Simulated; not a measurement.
# How the atoms of NaBi vibrate

NaBi, tetragonal, space group P4/mmm (No. 123). Drawn are two of the zone-centre modes. The arrows give direction and relative size of each atom's displacement. Modes computed with RPBE by linear response (a plane-wave cutoff of 420 eV and 14 × 14 × 10 k-points), at the computed lattice constants.

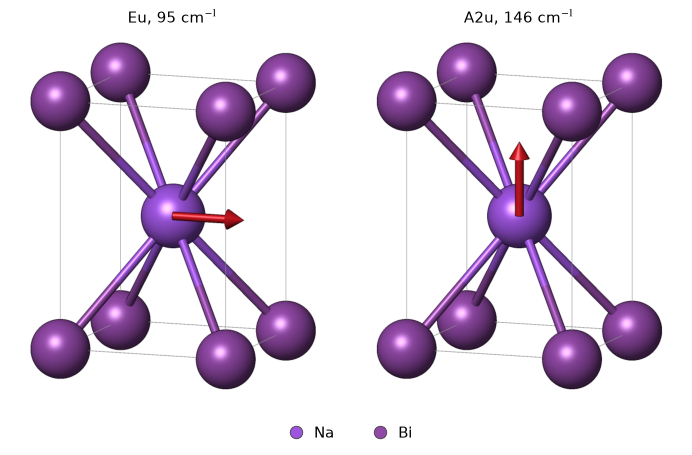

- The Eu mode at 95 cm⁻¹ is twofold, so the motion can also point elsewhere; in it the Na and Bi atoms move against each other, Na 9.1 times as far as Bi, the inverse of their mass ratio.
- The A2u mode at 146 cm⁻¹: the Na and Bi atoms move against each other, Na 9.1 times as far as Bi, the inverse of their mass ratio.

Cost of the run (DFPT phonons, RPBE, NaBi, 2 atoms, k-mesh 14×14×10, cutoff 420 eV): 13 s of wall time on 8 threads of Intel Xeon Platinum 8488C (Sapphire Rapids), shared host.
